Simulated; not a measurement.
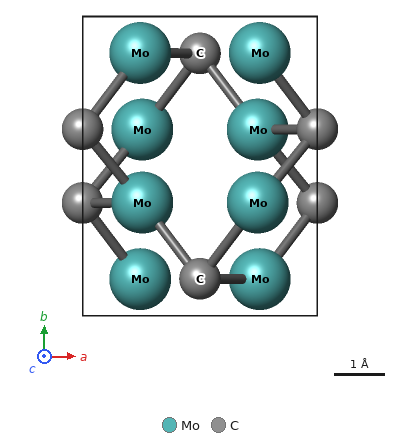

Figure 1. The input geometry (ball-and-stick view of the cell of the calculation, along the c axis). Near neighbours in the crystal (not all of them lie inside the picture): Mo has 3 C at 2.09 to 2.11 Å; C has 6 Mo at 2.09 to 2.11 Å.

## Run report: Mo₂C, field-gradient calculation

System: Mo₂C (Pbcn, 12 atoms in the cell).
Method: DFT PBEsol, scalar-relativistic, plane waves, PAW, no spin polarisation.

The structure derives from an entry of the Crystallography Open Database.

The input
```yaml
crystal:
  lattice:
    - [4.7153275909, 0.0, 0.0]
    - [0.0, 6.005630038, 0.0]
    - [0.0, 0.0, 5.1731785337]
  atoms:
    - { symbol: Mo, position: [0.2454736329, 0.1219904232, 0.0799701816] }
    - { symbol: Mo, position: [0.2545263671, 0.3780095768, 0.5799701816] }
    - { symbol: Mo, position: [0.7454736329, 0.3780095768, 0.9200298184] }
    - { symbol: Mo, position: [0.7545263671, 0.1219904232, 0.4200298184] }
    - { symbol: Mo, position: [0.7545263671, 0.8780095768, 0.9200298184] }
    - { symbol: Mo, position: [0.7454736329, 0.6219904232, 0.4200298184] }
    - { symbol: Mo, position: [0.2545263671, 0.6219904232, 0.0799701816] }
    - { symbol: Mo, position: [0.2454736329, 0.8780095768, 0.5799701816] }
    - { symbol: C, position: [0.0, 0.376662372, 0.25] }
    - { symbol: C, position: [0.5, 0.123337628, 0.75] }
    - { symbol: C, position: [0.0, 0.623337628, 0.75] }
    - { symbol: C, position: [0.5, 0.876662372, 0.25] }
basis:
  ecutwfc: 420
kpoints:
  mp_grid: { grid: [8, 6, 8] }
hamiltonian:
  xc: pbesol
scf:
  occupations: { method: fermi_dirac, width: 0.15 }
output:
  forces: true
  stress: true
  eigenvalues: true
  efg: {}
checkpoint:
  read: start.run
  write: ck
  compress: false
  write_wavefunctions: false
  write_every: 100000
```

Run on 4 threads of Intel Xeon (Granite Rapids), 32 GiB of memory available, shared host.

Launch command:
```bash
dft run input.yaml --threads 4 --pin off --max-ram 10240MiB --backend cpu --events-out ev --progress --plain --runs-dir out
```

The program's output
```
band count auto-derived: 80 (N_el = 128.0; filled up to band 64; 77 by the electrons, moments and atoms)
Mo: output.efg is read without spin–orbit coupling, which moves field gradients at and beside such atoms by some per cent and up to a factor of two; PAW files take it under magnetization.noncollinear and magnetization.spin_orbit
Engine: dft, x86_64-unknown-linux-gnu
Pseudopotentials: kind: paw
Pseudopotential: Mo, paw, valence charge 14, recommended cutoff 420 eV (normal), Mo.paw
Pseudopotential: C, paw, valence charge 4, recommended cutoff 420 eV (normal), C.paw
Functional definition: PBEsol
  exchange = pbesol_x
  correlation = pbesol_c
Crystal: 12 atoms, lattice volume = 146.497 Å³
Basis set: ecut = 420 eV, 2851 PW (Γ), exchange–correlation on 64×90×72 points (8 copies of the dense FFT grid, shifted against one another)
Bands: 80, of which v1, the nominal top of the filled ones, is band 64 counted from 1 (63 counted from 0)
Symmetry: 8 space group operations
Space group: Pbcn (ITA 60), of the structure as read, at distance tolerance 5.3e-5 Å
k-points: 100 of 384
Non-local potential: Mo, projectors of the file, l = 0: 3, l = 1: 2, l = 2: 2, l = 3: 1
Non-local potential: C, projectors of the file, l = 0: 2, l = 1: 2, l = 2: 1
PAW form: soft (Blöchl's): semilocal exchange-correlation on the pseudo side does not see the compensation charge
PAW frozen core: Mo, regenerated for the run's functional, and the local potential with it (the file was generated under x = pbe(κ = 0.804, μ = 0.2195149727645171), c = pbe(β = 0.06672455060314922))
PAW frozen core: C, regenerated for the run's functional, and the local potential with it (the file was generated under x = pbe(κ = 0.804, μ = 0.2195149727645171), c = pbe(β = 0.06672455060314922))
PAW one-centre angular grid: Mo, 590 points (default); XC on 64 Gauss nodes
PAW one-centre angular grid: C, 110 points (default); XC on 64 Gauss nodes
Initial density: read from a saved state, or passed on in memory by an earlier SCF of this step, an earlier step, the calling program or the single point that the run made first
Initial wavefunctions: pseudopotential atomic-orbital guess
Functional: x = pbesol(κ = 0.804, μ = 0.12345679012345678), c = pbesol(β = 0.046)
iter 1 solved again at ethr=2.31e-8 eV; its pass at ethr=3.10e-3 eV (dr2=2.96e-5 eV) is discarded
SCF iter   1: F=—  HF=-40169.112199 eV  |F-HF|=—  |Δ(HF+E_count)|=         —  Δρ=3.92e-7  dr2=1.44e-10  ethr=2.31e-8  ⟨swp⟩=3.7  Hψ=51485  notcnv=0
eigensolver tolerance schedule: the retry pair's looser diagonalisation over-reported the residual by 206245.19 of it (diagonalisation noise at an unbounded share of the residual, at the tolerance the schedule requests for it); recorded, not acted on — ethr = c·dr2/N_el stays at c = 1.0e-1
preconditioner: auto → Kerker (q_TF=auto, 2.668 Å⁻¹)  [metal: Δε(μ)=0.008 eV  Ē_g=6.477 eV  σ=0.150 eV  W_gap=0.01  n_scr=44 (ndim 8)  ℏωp=24.5 eV  f_vac=0.000  D(μ)=6.65/eV (n_scr^D=60)]
iter 2 did not close the SCF: its close was put off for the readings that it lacked (scf_convergence_deferred on its scf_iter line)
SCF iter   2: F=-40169.112199 eV  HF=-40169.112199 eV  |F-HF|=5.09e-11  |Δ(HF+E_count)|=   3.70e-8  Δρ=2.11e-7  dr2=5.01e-11  ethr=1.00e-12  ⟨swp⟩=3.8  Hψ=19160  notcnv=0
iter 3 did not close the SCF: its close was put off for the readings that it lacked (scf_convergence_deferred on its scf_iter line)
SCF iter   3: F=-40169.112199 eV  HF=-40169.112199 eV  |F-HF|=7.28e-12  |Δ(HF+E_count)|=  2.91e-11  Δρ=1.31e-7  dr2=1.69e-11  ethr=1.00e-12  ⟨swp⟩=1.0  Hψ=8000  notcnv=0
iter 4 did not close the SCF: its close was put off for the readings that it lacked (scf_convergence_deferred on its scf_iter line)
SCF iter   4: F=-40169.112199 eV  HF=-40169.112199 eV  |F-HF|=2.18e-11  |Δ(HF+E_count)|=  2.18e-11  Δρ=7.64e-8  dr2=5.76e-12  ethr=1.00e-12  ⟨swp⟩=1.0  Hψ=8000  notcnv=0
iter 5 did not close the SCF: its close was put off for the readings that it lacked (scf_convergence_deferred on its scf_iter line)
SCF iter   5: F=-40169.112199 eV  HF=-40169.112199 eV  |F-HF|=7.28e-12  |Δ(HF+E_count)|=  1.46e-11  Δρ=6.29e-8  dr2=3.84e-12  ethr=1.00e-12  ⟨swp⟩=1.0  Hψ=8000  notcnv=0
SCF iter   6: F=-40169.112199 eV  HF=-40169.112199 eV  |F-HF|=0.00e0  |Δ(HF+E_count)|=  7.28e-12  Δρ=4.05e-8  dr2=1.45e-12  ethr=1.00e-12  ⟨swp⟩=1.0  Hψ=16479  notcnv=0
SCF 1 converged in 6 iterations: F = -40169.112199 eV  dr2 = 1.45e-12
  greatest PAW one-centre occupation: 0.999 electrons in one spin orbital (limit 2), on the Mo atom at site 7 (counted from 0), in its partial waves of l = 0
SCF converged after 6 iterations
Free energy (F): -40169.112199 eV
Harris-Foulkes:  -40169.112199 eV  (|F-HF|=0.00e0)
Internal energy: -40168.612440 eV  (E = F + TS)
E sigma→0 (E₀):  -40168.862320 eV
Entropy (-TS):   -0.499760 eV (-41.647 meV/atom)
Fermi energy:    20.114374 eV
--- Per-component energies (eV) ---
  E_band       = -402.752405
  E_kinetic    = 3895.228795
  E_local      = -6751.506851  (includes V_loc(G=0)·N_el)
  E_nonlocal   = 1259.354055
  E_hartree    = 2226.147970
  E_xc         = -1656.877300
  E_vxc        = -2074.192007  (∫ρ·V_xc dr)
  E_paw        = -25528.996629  (= ΣΔE_a)
  E_vpaw       = -1183.932508  (= ΣTr[D̂ρ^β])
  E_aug_tail   = 0.000220  (compensation charges beyond the density's cutoff)
  E_ewald      = -13613.721495
  E_core_change = 1.758797  (= ΣΔE_core)
  E_smearing   = -0.499760  (= −TS)
  E_closure    = 0.000000  (closes the sum)
  Σ components = -40169.112199   (vs F -40169.112199, Δ=0.00e0)
--- Forces (eV/Å), atoms counted from 1 ---
  atom   1  Mo    -0.00002329    -0.00004478     0.00016546
  atom   2  Mo     0.00002329     0.00004478     0.00016546
  atom   3  Mo    -0.00002329     0.00004478    -0.00016546
  atom   4  Mo     0.00002329    -0.00004478    -0.00016546
  atom   5  Mo     0.00002329     0.00004478    -0.00016546
  atom   6  Mo    -0.00002329    -0.00004478    -0.00016546
  atom   7  Mo     0.00002329    -0.00004478     0.00016546
  atom   8  Mo    -0.00002329     0.00004478     0.00016546
  atom   9  C      0.00000000     0.00030499     0.00000000
  atom  10  C      0.00000000    -0.00030499     0.00000000
  atom  11  C      0.00000000    -0.00030499     0.00000000
  atom  12  C      0.00000000     0.00030499     0.00000000
  max |Σ_I F_I| component: 1.30e-18 eV/Å
--- Stress (GPa, compression-positive) ---
        0.003077       0.000000       0.000000
        0.000000      -0.002738       0.000000
        0.000000       0.000000      -0.000024
  P = ⅓ Tr σ = 0.0001 GPa (0.001 kbar)
--- PAW observables at the nuclei: V_zz in 10²¹ V/m², potentials from the cell's mean, atoms counted from 1 ---
  atom   1  Mo V_zz =    -6.144485   η = 0.5584   by run symmetry: allowed
            electrostatic potential = -6361.472917 V   contact ρ = none
  atom   2  Mo V_zz =    -6.144485   η = 0.5584   by run symmetry: allowed
            electrostatic potential = -6361.472917 V   contact ρ = none
  atom   3  Mo V_zz =    -6.144485   η = 0.5584   by run symmetry: allowed
            electrostatic potential = -6361.472917 V   contact ρ = none
  atom   4  Mo V_zz =    -6.144485   η = 0.5584   by run symmetry: allowed
            electrostatic potential = -6361.472917 V   contact ρ = none
  atom   5  Mo V_zz =    -6.144485   η = 0.5584   by run symmetry: allowed
            electrostatic potential = -6361.472917 V   contact ρ = none
  atom   6  Mo V_zz =    -6.144485   η = 0.5584   by run symmetry: allowed
            electrostatic potential = -6361.472917 V   contact ρ = none
  atom   7  Mo V_zz =    -6.144485   η = 0.5584   by run symmetry: allowed
            electrostatic potential = -6361.472917 V   contact ρ = none
  atom   8  Mo V_zz =    -6.144485   η = 0.5584   by run symmetry: allowed
            electrostatic potential = -6361.472917 V   contact ρ = none
  atom   9  C  V_zz =    -0.203477   η = 0.9937   by run symmetry: allowed
            electrostatic potential = -427.652937 V   contact ρ = none
  atom  10  C  V_zz =    -0.203477   η = 0.9937   by run symmetry: allowed
            electrostatic potential = -427.652937 V   contact ρ = none
  atom  11  C  V_zz =    -0.203477   η = 0.9937   by run symmetry: allowed
            electrostatic potential = -427.652937 V   contact ρ = none
  atom  12  C  V_zz =    -0.203477   η = 0.9937   by run symmetry: allowed
            electrostatic potential = -427.652937 V   contact ρ = none
--- Band table (eV; the first three rows and the last of 100) ---
  k-point 0: bands = ["-41.2205", "-41.0916", "-41.0871", "-41.0769", "-41.0579", "-41.0346", "-41.0321", "-41.0260", "-15.9871", "-15.7781", "-15.6082", "-15.6001", "-15.5441", "-15.5235", "-15.4825", "-15.4186", "-15.3866", "-15.3471", "-15.2777", "-15.2677", "-15.1795", "-15.1721", "-15.1698", "-15.1677", "-15.1591", "-14.9989", "-14.9556", "-14.9455", "-14.9194", "-14.8103", "-14.8048", "-14.7536", "6.7153", "8.3428", "8.3719", "9.1562", "12.6757", "12.7976", "13.4580", "14.2105", "14.3134", "14.5478", "14.5537", "15.1217", "15.3897", "15.5748", "15.5966", "15.7385", "16.0789", "16.2382", "16.4412", "17.0507", "17.2351", "17.3243", "17.4775", "17.5302", "18.4642", "18.5955", "18.7917", "18.8259", "18.9828", "18.9875", "19.3643", "19.4718", "19.4937", "20.6656", "21.0011", "21.0357", "21.1856", "21.3220", "21.8024", "22.3435", "22.5702", "22.5775", "22.9152", "23.2083", "23.3997", "23.5759", "23.6509", "23.6683"]
  k-point 1: bands = ["-41.2161", "-41.0937", "-41.0910", "-41.0775", "-41.0561", "-41.0345", "-41.0322", "-41.0258", "-15.9787", "-15.7538", "-15.6749", "-15.5520", "-15.5229", "-15.5206", "-15.5101", "-15.4220", "-15.3994", "-15.3877", "-15.2725", "-15.2438", "-15.1858", "-15.1781", "-15.1564", "-15.1514", "-15.1224", "-15.0219", "-14.9592", "-14.9364", "-14.9290", "-14.8121", "-14.8104", "-14.7568", "6.7848", "8.3191", "8.3739", "9.1263", "12.7057", "12.8905", "13.3727", "13.8486", "14.1882", "14.5617", "14.8962", "15.2139", "15.3602", "15.5812", "15.6266", "15.7339", "15.9989", "16.1743", "16.3384", "16.9852", "17.2630", "17.2640", "17.6240", "17.6560", "18.2327", "18.6451", "18.8529", "18.8561", "18.9136", "18.9207", "19.0830", "19.5671", "19.9519", "20.8869", "21.0754", "21.1441", "21.3310", "21.3545", "21.5264", "22.3599", "22.3798", "22.5177", "22.8545", "22.8727", "23.2323", "23.4236", "23.9531", "23.9641"]
  k-point 2: bands = ["-41.2033", "-41.1109", "-41.0894", "-41.0791", "-41.0511", "-41.0342", "-41.0325", "-41.0266", "-15.9548", "-15.7479", "-15.6861", "-15.5481", "-15.5351", "-15.5135", "-15.4648", "-15.4644", "-15.4616", "-15.3872", "-15.2479", "-15.2241", "-15.2108", "-15.1738", "-15.1409", "-15.1044", "-15.0725", "-15.0669", "-15.0052", "-14.9545", "-14.8931", "-14.8230", "-14.8121", "-14.7664", "6.9811", "8.1624", "8.4628", "9.0403", "12.7970", "13.1267", "13.1792", "13.4221", "13.9661", "14.5603", "15.2741", "15.3314", "15.3381", "15.5678", "15.7257", "15.7635", "15.8236", "16.0250", "16.2619", "16.7700", "16.9848", "17.6110", "17.6355", "17.8617", "17.8901", "18.2487", "18.5349", "18.8759", "19.0312", "19.2163", "19.3775", "19.9091", "20.4223", "20.7812", "21.2016", "21.3102", "21.4772", "21.5441", "21.7804", "21.8666", "22.3425", "22.3622", "22.4781", "22.7869", "23.2731", "23.4581", "23.9801", "24.1039"]
  k-point 99: bands = ["-41.0823", "-41.0823", "-41.0823", "-41.0823", "-41.0750", "-41.0750", "-41.0750", "-41.0750", "-15.7493", "-15.7493", "-15.7493", "-15.7493", "-15.4973", "-15.4973", "-15.4973", "-15.4973", "-15.2662", "-15.2662", "-15.2662", "-15.2662", "-15.1207", "-15.1207", "-15.1207", "-15.1207", "-15.0691", "-15.0691", "-15.0691", "-15.0691", "-14.8676", "-14.8676", "-14.8676", "-14.8676", "8.1461", "8.1461", "8.1461", "8.1461", "13.7037", "13.7037", "13.7037", "13.7037", "14.5714", "14.5714", "14.5714", "14.5714", "15.4902", "15.4902", "15.4902", "15.4902", "16.8598", "16.8598", "16.8598", "16.8598", "17.1858", "17.1858", "17.1858", "17.1858", "18.4835", "18.4835", "18.4835", "18.4835", "19.2350", "19.2350", "19.2350", "19.2350", "19.4531", "19.4531", "19.4531", "19.4531", "21.9011", "21.9011", "21.9011", "21.9011", "22.1828", "22.1828", "22.1828", "22.1828", "22.4501", "22.4501", "22.4501", "22.4501"]
```

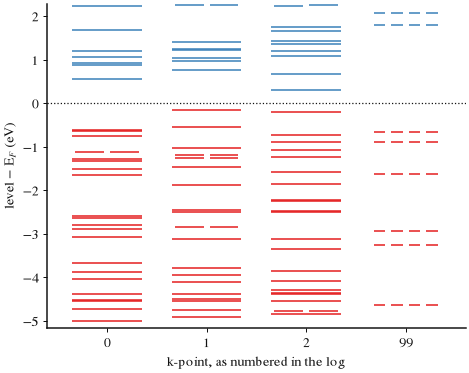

Figure 2. Kohn–Sham levels near the Fermi level (dotted) at the few k-points that the log prints; levels within 0.02 eV of each other stand side by side. The system is metallic on the full mesh.

Results in brief

| quantity | value |
| --- | --- |
| outcome | converged |
| space group (tolerance 0.01 Å) | Pbcn (60) |
| electrons treated | 128 |
| free energy | −40169.1122 eV |
| Fermi energy | 20.114 eV |
| gap on the k-point mesh | none (metallic) |
| pressure | 0.00 GPa |
| field gradient V_zz (10²¹ V/m²) | Mo −6.14, Mo −6.14, Mo −6.14, Mo −6.14, Mo −6.14, Mo −6.14, Mo −6.14, Mo −6.14 (the first 8 of 12 sites) |
| largest force (length of the vector) | under 0.001 eV/Å |
| wall time | 9.1 s (CPU time 33 s) |
| peak memory | 1.2 GiB |

Notes

Results for this metal are sensitive to the k-point mesh. Warnings of the run: the field gradients leave out spin–orbit coupling.
